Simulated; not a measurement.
## Geometry relaxation, with input and output: Sn$_{4}$O$_{11}$ (part 2 of 6)

Sn$_{4}$O$_{11}$ (slab, 30 atoms in the cell); DFT PBE+D3(BJ), scalar-relativistic, plane waves, PAW, no spin polarisation; cutoff 420 eV, 3×2×1 k-mesh, Gaussian smearing of 0.05 eV. The structure derives from an entry of the Crystallography Open Database. The input holds or restrains some coordinates. It belongs to a series of runs on one base structure; here: 2 O3 a cell, donor, over a top O site.

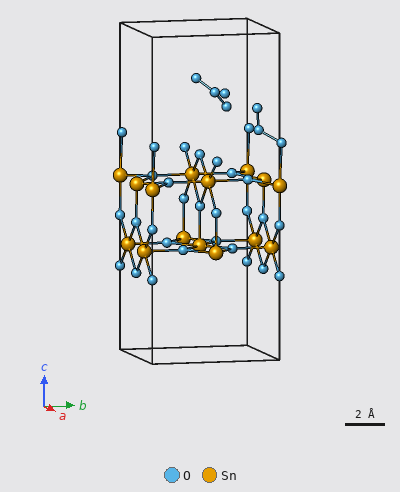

The geometry at step 21 of the log (ball-and-stick view of the cell of the calculation, with the vacuum cut short, seen slightly off an axis).

### What the program printed, continued
```
relax step   7: F+E_penalty+E_count = -60656.87039244 eV  Δ(F+E_penalty+E_count) = -5.149e-2 eV  max|allowed force component| = 2.072e-1 eV/Å  Δτ_max = 0.1940 Å  (17 SCF iters, dr2 threshold 1.00e-4 eV, accepted)
SCF 8 converged in 17 iterations: F = -60656.896732 eV  dr2 = 8.21e-7
relax step   8: F+E_penalty+E_count = -60656.89673246 eV  Δ(F+E_penalty+E_count) = -2.634e-2 eV  max|allowed force component| = 1.443e-1 eV/Å  Δτ_max = 0.2000 Å  (17 SCF iters, dr2 threshold 3.37e-6 eV, accepted)
SCF 9 converged in 17 iterations: F = -60656.910483 eV  dr2 = 8.22e-7
relax step   9: F+E_penalty+E_count = -60656.91048307 eV  Δ(F+E_penalty+E_count) = -1.375e-2 eV  max|allowed force component| = 2.975e-1 eV/Å  Δτ_max = 0.1955 Å  (17 SCF iters, dr2 threshold 1.63e-6 eV, accepted)
SCF 10 converged in 12 iterations: F = -60656.905731 eV  dr2 = 3.50e-5
relax step  10: F+E_penalty+E_count = -60656.90573079 eV  Δ(F+E_penalty+E_count) = +4.752e-3 eV  max|allowed force component| = 8.961e-1 eV/Å  Δτ_max = 0.1495 Å  (12 SCF iters, dr2 threshold 4.29e-5 eV, rejected (line search))
SCF 11 converged in 17 iterations: F = -60656.916224 eV  dr2 = 7.29e-8
relax step  11: F+E_penalty+E_count = -60656.91622396 eV  Δ(F+E_penalty+E_count) = -5.741e-3 eV  max|allowed force component| = 2.349e-1 eV/Å  Δτ_max = 0.0748 Å  (17 SCF iters, accepted)
SCF 12 converged in 11 iterations: F = -60656.924004 eV  dr2 = 2.08e-6
relax step  12: F+E_penalty+E_count = -60656.92400398 eV  Δ(F+E_penalty+E_count) = -7.780e-3 eV  max|allowed force component| = 2.615e-1 eV/Å  Δτ_max = 0.0973 Å  (11 SCF iters, dr2 threshold 3.44e-5 eV, accepted)
SCF 13 converged in 25 iterations: F = -60656.936239 eV  dr2 = 3.09e-6
relax step  13: F+E_penalty+E_count = -60656.93623946 eV  Δ(F+E_penalty+E_count) = -1.224e-2 eV  max|allowed force component| = 2.630e-1 eV/Å  Δτ_max = 0.1500 Å  (25 SCF iters, dr2 threshold 4.26e-5 eV, accepted)
SCF 14 converged in 10 iterations: F = -60656.932360 eV  dr2 = 5.19e-5
relax step  14: F+E_penalty+E_count = -60656.93236017 eV  Δ(F+E_penalty+E_count) = +3.879e-3 eV  max|allowed force component| = 1.047e0 eV/Å  Δτ_max = 0.1993 Å  (10 SCF iters, dr2 threshold 6.92e-5 eV, rejected (line search))
SCF 15 converged in 17 iterations: F = -60656.946344 eV  dr2 = 4.75e-8
relax step  15: F+E_penalty+E_count = -60656.94634443 eV  Δ(F+E_penalty+E_count) = -1.010e-2 eV  max|allowed force component| = 2.456e-1 eV/Å  Δτ_max = 0.0997 Å  (17 SCF iters, accepted)
SCF 16 converged in 8 iterations: F = -60656.957215 eV  dr2 = 1.93e-5
relax step  16: F+E_penalty+E_count = -60656.95721518 eV  Δ(F+E_penalty+E_count) = -1.087e-2 eV  max|allowed force component| = 3.510e-1 eV/Å  Δτ_max = 0.0974 Å  (8 SCF iters, dr2 threshold 5.26e-5 eV, accepted)
SCF 17 converged in 17 iterations: F = -60656.975964 eV  dr2 = 7.31e-5
relax step  17: F+E_penalty+E_count = -60656.97596436 eV  Δ(F+E_penalty+E_count) = -1.875e-2 eV  max|allowed force component| = 3.840e-1 eV/Å  Δτ_max = 0.1500 Å  (17 SCF iters, dr2 threshold 1.00e-4 eV, accepted)
SCF 18 converged in 32 iterations: F = -60657.013183 eV  dr2 = 1.74e-6
relax step  18: F+E_penalty+E_count = -60657.01318287 eV  Δ(F+E_penalty+E_count) = -3.722e-2 eV  max|allowed force component| = 2.836e-1 eV/Å  Δτ_max = 0.1942 Å  (32 SCF iters, dr2 threshold 1.00e-4 eV, accepted)
SCF 19 converged in 14 iterations: F = -60657.047635 eV  dr2 = 4.34e-5
relax step  19: F+E_penalty+E_count = -60657.04763468 eV  Δ(F+E_penalty+E_count) = -3.445e-2 eV  max|allowed force component| = 2.563e-1 eV/Å  Δτ_max = 0.1985 Å  (14 SCF iters, dr2 threshold 4.39e-5 eV, accepted)
SCF 20 converged in 11 iterations: F = -60657.082582 eV  dr2 = 2.29e-5
relax step  20: F+E_penalty+E_count = -60657.08258222 eV  Δ(F+E_penalty+E_count) = -3.495e-2 eV  max|allowed force component| = 1.592e-1 eV/Å  Δτ_max = 0.1945 Å  (11 SCF iters, dr2 threshold 3.59e-5 eV, accepted)
SCF 21 converged in 11 iterations: F = -60657.110106 eV  dr2 = 8.65e-6
relax step  21: F+E_penalty+E_count = -60657.11010551 eV  Δ(F+E_penalty+E_count) = -2.752e-2 eV  max|allowed force component| = 5.025e-1 eV/Å  Δτ_max = 0.1949 Å  (11 SCF iters, dr2 threshold 9.78e-6 eV, accepted)
SCF 22 converged in 15 iterations: F = -60657.156266 eV  dr2 = 2.30e-7
relax step  22: F+E_penalty+E_count = -60657.15626633 eV  Δ(F+E_penalty+E_count) = -4.616e-2 eV  max|allowed force component| = 1.646e-1 eV/Å  Δτ_max = 0.1949 Å  (15 SCF iters, dr2 threshold 9.74e-5 eV, accepted)
SCF 23 converged in 10 iterations: F = -60657.187536 eV  dr2 = 2.75e-6
relax step  23: F+E_penalty+E_count = -60657.18753551 eV  Δ(F+E_penalty+E_count) = -3.127e-2 eV  max|allowed force component| = 2.426e-1 eV/Å  Δτ_max = 0.1983 Å  (10 SCF iters, dr2 threshold 2.91e-6 eV, accepted)
SCF 24 converged in 10 iterations: F = -60657.214490 eV  dr2 = 2.40e-6
relax step  24: F+E_penalty+E_count = -60657.21449044 eV  Δ(F+E_penalty+E_count) = -2.695e-2 eV  max|allowed force component| = 1.356e-1 eV/Å  Δτ_max = 0.1984 Å  (10 SCF iters, dr2 threshold 6.31e-6 eV, accepted)
SCF 25 converged in 9 iterations: F = -60657.238729 eV  dr2 = 2.60e-6
relax step  25: F+E_penalty+E_count = -60657.23872877 eV  Δ(F+E_penalty+E_count) = -2.424e-2 eV  max|allowed force component| = 3.889e-1 eV/Å  Δτ_max = 0.1934 Å  (9 SCF iters, dr2 threshold 5.74e-6 eV, accepted)
SCF 26 converged in 8 iterations: F = -60657.262748 eV  dr2 = 1.72e-5
relax step  26: F+E_penalty+E_count = -60657.26274819 eV  Δ(F+E_penalty+E_count) = -2.402e-2 eV  max|allowed force component| = 2.422e-1 eV/Å  Δτ_max = 0.1934 Å  (8 SCF iters, dr2 threshold 4.72e-5 eV, accepted)
SCF 27 converged in 9 iterations: F = -60657.284543 eV  dr2 = 3.72e-6
relax step  27: F+E_penalty+E_count = -60657.28454299 eV  Δ(F+E_penalty+E_count) = -2.179e-2 eV  max|allowed force component| = 1.168e-1 eV/Å  Δτ_max = 0.1957 Å  (9 SCF iters, dr2 threshold 2.27e-5 eV, accepted)
SCF 28 converged in 10 iterations: F = -60657.298879 eV  dr2 = 3.64e-7
relax step  28: F+E_penalty+E_count = -60657.29887912 eV  Δ(F+E_penalty+E_count) = -1.434e-2 eV  max|allowed force component| = 3.044e-1 eV/Å  Δτ_max = 0.1959 Å  (10 SCF iters, dr2 threshold 3.18e-6 eV, accepted)
SCF 29 converged in 10 iterations: F = -60657.295060 eV  dr2 = 2.15e-5
relax step  29: F+E_penalty+E_count = -60657.29505990 eV  Δ(F+E_penalty+E_count) = +3.819e-3 eV  max|allowed force component| = 4.548e-1 eV/Å  Δτ_max = 0.1981 Å  (10 SCF iters, dr2 threshold 2.16e-5 eV, rejected (line search))
SCF 30 converged in 13 iterations: F = -60657.309695 eV  dr2 = 4.62e-8
relax step  30: F+E_penalty+E_count = -60657.30969483 eV  Δ(F+E_penalty+E_count) = -1.082e-2 eV  max|allowed force component| = 1.458e-1 eV/Å  Δτ_max = 0.0967 Å  (13 SCF iters, accepted)
SCF 31 converged in 9 iterations: F = -60657.315515 eV  dr2 = 2.05e-6
relax step  31: F+E_penalty+E_count = -60657.31551520 eV  Δ(F+E_penalty+E_count) = -5.820e-3 eV  max|allowed force component| = 1.171e-1 eV/Å  Δτ_max = 0.0986 Å  (9 SCF iters, dr2 threshold 4.88e-6 eV, accepted)
SCF 32 converged in 10 iterations: F = -60657.320474 eV  dr2 = 2.11e-6
relax step  32: F+E_penalty+E_count = -60657.32047399 eV  Δ(F+E_penalty+E_count) = -4.959e-3 eV  max|allowed force component| = 2.335e-1 eV/Å  Δτ_max = 0.1472 Å  (10 SCF iters, dr2 threshold 3.15e-6 eV, accepted)
SCF 33 converged in 7 iterations: F = -60657.322925 eV  dr2 = 2.86e-5
relax step  33: F+E_penalty+E_count = -60657.32292478 eV  Δ(F+E_penalty+E_count) = -2.451e-3 eV  max|allowed force component| = 8.468e-2 eV/Å  Δτ_max = 0.0320 Å  (7 SCF iters, dr2 threshold 3.52e-5 eV, accepted)
SCF 34 converged in 11 iterations: F = -60657.321878 eV  dr2 = 9.70e-8
relax step  34: F+E_penalty+E_count = -60657.32187793 eV  Δ(F+E_penalty+E_count) = +1.047e-3 eV  max|allowed force component| = 8.460e-2 eV/Å  Δτ_max = 0.0753 Å  (11 SCF iters, rejected (line search))
SCF iter   1: F=—  HF=-60657.331334 eV  |F-HF|=—  |Δ(HF+E_count)|=         —  Δρ=4.23e-3  dr2=5.56e-2  ethr=1.52e-4  p=0.040 e·Å  D=6.31e-3 V/Å  ΔV_dip=-0.17 eV  dr2_dipole=3.91e-4  V_vac-E_F(+/−)=6.57/6.74 eV  ⟨swp⟩=2.8  Hψ=1295  notcnv=0  defer=100
efield: sawtooth ramp at fractional position 0.9857 (handed on by an earlier solve), width 0.0400; the density the first Hamiltonian is built on has a dipole p = 0.040 e·Å; the dipole correction subtracts the counter field D = 6.31e-3 V/Å, which shifts the + side's vacuum level by -0.17 eV against the − side's; the planar-averaged density in the ramp window peaks in size at 2.8e-6 e/Å³
preconditioner: auto → Resta (q_TF=auto, 2.108 Å⁻¹)  ε∞=1.9  [insulator: Δε(μ)=0.207 eV  Ē_g=17.583 eV  σ=0.050 eV  W_gap=1.00  n_scr=172 (ndim 8)  ℏωp=17.1 eV  f_vac=0.647  D(μ)=0.19/eV (n_scr^D=0)  ε∞_Penn≈1.9  vacuum switching on, ρ_ref=2.2e-2 e/Å³]
SCF iter   2: F=—  HF=-60657.335039 eV  |F-HF|=—  |Δ(HF+E_count)|=   3.70e-3  Δρ=3.03e-3  dr2=9.51e-2  ethr=2.28e-5  p=0.016 e·Å  D=2.56e-3 V/Å  ΔV_dip=-0.07 eV  dr2_dipole=5.02e-3  V_vac-E_F(+/−)=6.62/6.69 eV  ⟨swp⟩=2.0  Hψ=1194  notcnv=0  defer=100
SCF iter   3: F=—  HF=-60657.329077 eV  |F-HF|=—  |Δ(HF+E_count)|=   5.96e-3  Δρ=2.35e-3  dr2=6.24e-2  ethr=2.28e-5  p=0.055 e·Å  D=8.63e-3 V/Å  ΔV_dip=-0.23 eV  dr2_dipole=7.15e-3  V_vac-E_F(+/−)=6.53/6.76 eV  ⟨swp⟩=2.0  Hψ=1005  notcnv=0  defer=100
SCF iter   4: F=—  HF=-60657.326565 eV  |F-HF|=—  |Δ(HF+E_count)|=   2.51e-3  Δρ=1.51e-3  dr2=1.94e-2  ethr=2.28e-5  p=0.028 e·Å  D=4.34e-3 V/Å  ΔV_dip=-0.11 eV  dr2_dipole=8.57e-4  V_vac-E_F(+/−)=6.61/6.72 eV  ⟨swp⟩=2.0  Hψ=705  notcnv=0  defer=100
SCF iter   5: F=—  HF=-60657.325034 eV  |F-HF|=—  |Δ(HF+E_count)|=   1.53e-3  Δρ=6.84e-4  dr2=2.03e-3  ethr=7.95e-6  p=0.032 e·Å  D=5.07e-3 V/Å  ΔV_dip=-0.13 eV  dr2_dipole=1.61e-4  V_vac-E_F(+/−)=6.59/6.72 eV  ⟨swp⟩=2.0  Hψ=817  notcnv=0  defer=100
SCF iter   6: F=—  HF=-60657.324881 eV  |F-HF|=—  |Δ(HF+E_count)|=   1.53e-4  Δρ=2.89e-4  dr2=3.38e-4  ethr=8.34e-7  p=0.036 e·Å  D=5.63e-3 V/Å  ΔV_dip=-0.15 eV  dr2_dipole=2.27e-5  V_vac-E_F(+/−)=6.58/6.73 eV  ⟨swp⟩=2.0  Hψ=979  notcnv=0  defer=100
SCF iter   7: F=—  HF=-60657.324903 eV  |F-HF|=—  |Δ(HF+E_count)|=   2.21e-5  Δρ=1.13e-4  dr2=7.14e-5  ethr=1.39e-7  p=0.037 e·Å  D=5.80e-3 V/Å  ΔV_dip=-0.15 eV  dr2_dipole=3.16e-6  V_vac-E_F(+/−)=6.58/6.73 eV  ⟨swp⟩=2.0  Hψ=977  notcnv=0  defer=100
SCF iter   8: F=—  HF=-60657.324284 eV  |F-HF|=—  |Δ(HF+E_count)|=   6.19e-4  Δρ=3.55e-5  dr2=1.39e-5  ethr=2.93e-8  p=0.038 e·Å  D=5.98e-3 V/Å  ΔV_dip=-0.16 eV  dr2_dipole=1.60e-6  V_vac-E_F(+/−)=6.57/6.73 eV  ⟨swp⟩=2.0  Hψ=951  notcnv=0  defer=100
SCF iter   9: F=—  HF=-60657.324283 eV  |F-HF|=—  |Δ(HF+E_count)|=   7.19e-7  Δρ=1.40e-5  dr2=2.36e-6  ethr=5.70e-9  p=0.038 e·Å  D=5.95e-3 V/Å  ΔV_dip=-0.16 eV  dr2_dipole=4.98e-7  V_vac-E_F(+/−)=6.58/6.73 eV  ⟨swp⟩=2.0  Hψ=726  notcnv=0  defer=100
SCF iter  10: F=—  HF=-60657.324283 eV  |F-HF|=—  |Δ(HF+E_count)|=   1.26e-7  Δρ=7.37e-6  dr2=3.48e-7  ethr=9.68e-10  p=0.037 e·Å  D=5.91e-3 V/Å  ΔV_dip=-0.15 eV  dr2_dipole=5.99e-9  V_vac-E_F(+/−)=6.58/6.73 eV  ⟨swp⟩=2.0  Hψ=636  notcnv=0  defer=100
SCF iter  11: F=—  HF=-60657.324283 eV  |F-HF|=—  |Δ(HF+E_count)|=   5.37e-8  Δρ=3.59e-6  dr2=1.19e-7  ethr=4.10e-11  p=0.037 e·Å  D=5.90e-3 V/Å  ΔV_dip=-0.15 eV  dr2_dipole=1.93e-9  V_vac-E_F(+/−)=6.58/6.73 eV  ⟨swp⟩=21.2  Hψ=5461  notcnv=0
SCF iter  12: F=—  HF=-60657.324283 eV  |F-HF|=—  |Δ(HF+E_count)|=   1.42e-8  Δρ=3.02e-6  dr2=1.12e-7  ethr=4.10e-11  p=0.037 e·Å  D=5.90e-3 V/Å  ΔV_dip=-0.15 eV  dr2_dipole=6.12e-9  V_vac-E_F(+/−)=6.58/6.73 eV  ⟨swp⟩=11.0  Hψ=4423  notcnv=0
SCF iter  13: F=-60657.324283 eV  HF=-60657.324283 eV  |F-HF|=1.46e-11  |Δ(HF+E_count)|=   3.03e-9  Δρ=8.08e-7  dr2=3.12e-9  ethr=4.10e-11  p=0.037 e·Å  D=5.90e-3 V/Å  ΔV_dip=-0.15 eV  dr2_dipole=1.08e-10  V_vac-E_F(+/−)=6.58/6.73 eV  ⟨swp⟩=8.8  Hψ=4150  notcnv=0
SCF 35 converged in 13 iterations: F = -60657.324283 eV  dr2 = 3.12e-9
relax step  35: F+E_penalty+E_count = -60657.32428307 eV  Δ(F+E_penalty+E_count) = -1.358e-3 eV  max|allowed force component| = 3.184e-2 eV/Å  Δτ_max = 0.0361 Å  (13 SCF iters, accepted)
```

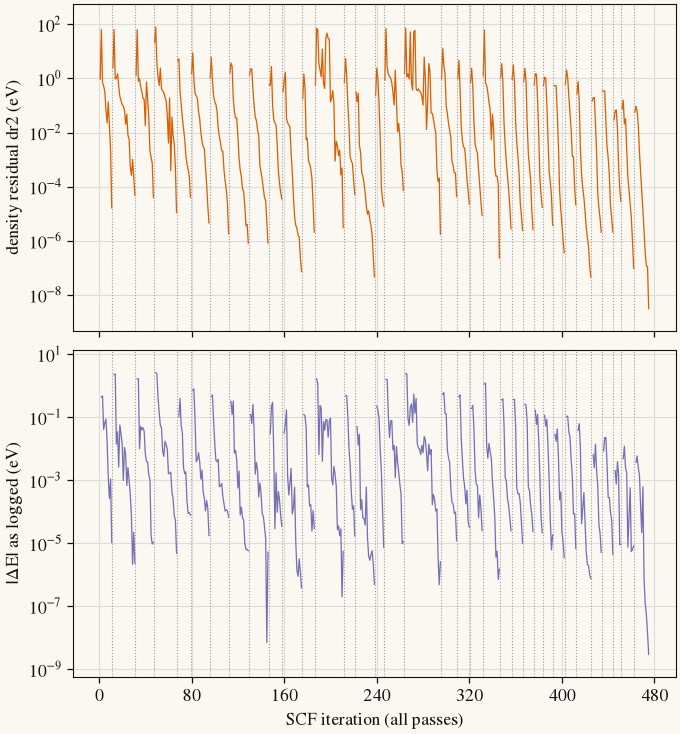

Convergence of the self-consistent field: density residual dr2 and size of the energy change against the SCF iteration. The dotted lines part the SCF passes of the relaxation: geometry steps, rejected trials and re-solves on a re-selected basis. The 35 passes take 7 to 32 iterations each, 475 in all.

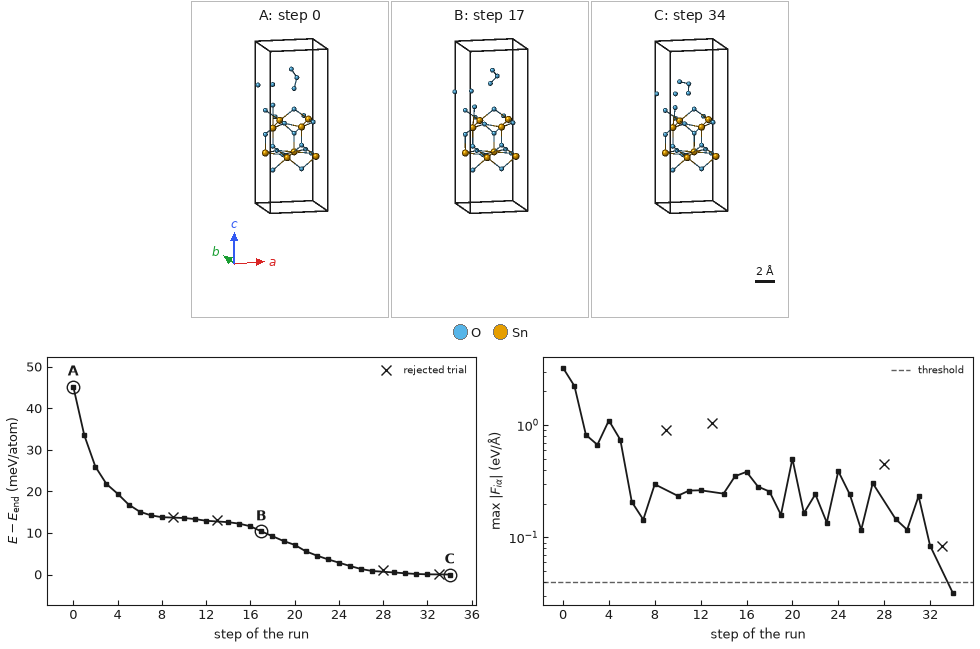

Frames of the restrained relaxation (ball-and-stick view of the cell of the calculation, with the vacuum cut short (origin shifted), seen slightly off an axis) above the curves, on which the letters mark them (the first geometry is step 0 here and step 1 in the log).

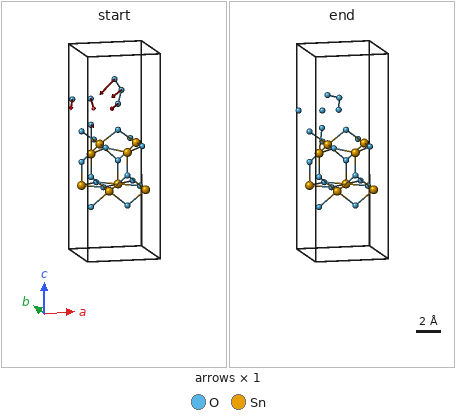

Before (left) and after (right) the restrained relaxation, at one scale (ball-and-stick view of the cell of the calculation, with the vacuum cut short (origin shifted), seen slightly off an axis). The red arrows give the displacements, at true length. The largest move is that of O25, 2.07 Å. Largest moves by element: O 2.07 Å, Sn 0.07 Å. The cell stays as it was. Among the contacts that change: Sn15–O30 2.551 → 2.228 Å, O29–O30 1.234 → 1.395 Å, O28–O29 1.360 → 1.235 Å, O11–Sn15 2.007 → 2.074 Å. Among the angles that change: Sn15–O30–O29 159.5° → 112.6°, O19–Sn15–O22 165.1° → 174.5°, O20–Sn15–O30 82.5° → 90.9°. After 34 geometry steps the energy has fallen by 45.2 meV per atom. The largest force component left free by the constraints goes from 3.2 to 0.032 eV/Å. The line search rejected the trial steps at points 9, 13, 28, 33 (counted from 0) and went back. (Atoms are counted from 1 in the order of the input.)

```
WARN: The output density's exchange-correlation potential varies sharply where the density is thin. Do not read a vacuum level from v_tot or v_xc, or from such a field of the output density. On a cell that repeats whose density bears no net charge and no dipole along the vacuum's axis use v_es (v_loc + v_h of the components); under efield.dipole_correction with no amplitude use v_es + v_field, which holds any external_charges[].barrier, or the levels of the report's work_function block, which leave it out; under a non-zero efield.amplitude the vacuum is tilted and has no level; on a cell that repeats and bears such a dipole with no correction it is tilted too, and efield.dipole_correction with no amplitude gives each side of its ramp a level where efield: is served; in a cell that repeats whose density bears a net charge (total_charge, or a fill off its count) it is curved and has none; of a slab under crystal.periodic whose density bears no net charge use v_es, which has a level on each side, short of where the two are joined; of another it falls or rises all the way out and has none; of a slab beside external_charges read slab_vacuum_level instead, which it has where they leave it neutral. The grid or the basis barely resolves most such structure, and the values can differ between equally converged runs; as a rule a tighter scf.convergence.dr2_threshold does not remove it. Where the density itself ripples (under the LDA too) a higher basis.ecutwfc lessens it. The files hold the spikes' plane waves up to the density's cutoff. Files: v_tot_of_output_density and the like, and their columns of v_z.tsv (output.write_potential); v_xc_of_output_density and the like, and their columns of v_comp_z.tsv (output.write_potential_components). Measured: with its Gaussian average of σ = 0.25 Å subtracted twice, the exchange-correlation potential is over 0.1 eV at 1053 of the grid points where the equally averaged density (valence and model cores) is under 1e-3 e/Å³, and 1.17 eV at the most among them, at an averaged density of 1.0e-3 e/Å³. The input density's (outcome.potential() and, of a run that writes arrays, v_tot and v_xc) is over 0.1 eV, so measured, at 1053 points of its own thin density, 1.17 eV at the most. See output.write_potential in the manual, Limitations
SCF converged after 13 iterations
Free energy (F): -60657.324283 eV
Harris-Foulkes:  -60657.324283 eV  (|F-HF|=1.46e-11)
Internal energy: -60657.324160 eV  (E = F + TS)
E sigma→0 (E₀):  -60657.324221 eV
Entropy (-TS):   -0.000123 eV (-0.004 meV/atom)
Fermi energy:    -1.863139 eV
Dipole field:    D = 0.005903 V/Å  (p = 0.037462 e·Å, saw-weighted, corrected)
Work function:   Φ+ = 6.5759 eV   Φ− = 6.7307 eV
Levels:          The Fermi level and band energies are counted from a zero that moves with the ramp; work functions are not
--- Per-component energies (eV) ---
  E_band       = -3379.879125
  E_kinetic    = 5330.379464
  E_local      = -261677.756543  (includes V_loc(G=0)·N_el)
  E_nonlocal   = 822.268206
  E_hartree    = 129342.393174
  E_xc         = -4645.678408
  E_vxc        = -2796.441934  (∫ρ·V_xc dr)
  E_paw        = -36642.271288  (= ΣΔE_a)
  E_vpaw       = -3745.307159  (= ΣTr[D̂ρ^β])
  E_aug_tail   = 0.052533  (compensation charges beyond the density's cutoff)
  E_efield     = 0.000111  (sawtooth field / dipole correction)
  E_vefield    = 2.145460  (∫n·V_field dr)
  E_ewald      = 106817.275286
  E_disp       = -3.986696  (pairwise vdW)
  E_smearing   = -0.000123  (= −TS)
  E_closure    = -0.000000  (closes the sum)
  Σ components = -60657.324283   (vs F -60657.324283, Δ=0.00e0)
```

Time and hardware: the PBE+D3(BJ) relaxation behind this (30 atoms in its input) took 18 min of wall time on 4 threads of Intel Xeon Platinum 8488C (Sapphire Rapids), with a peak memory of 2.9 GiB. The command was `dft run input.yaml --threads 4 --pin off --max-ram 10240MiB --backend cpu --events-out ev --progress --plain --runs-dir out`. The host was shared, and the program was a development build.
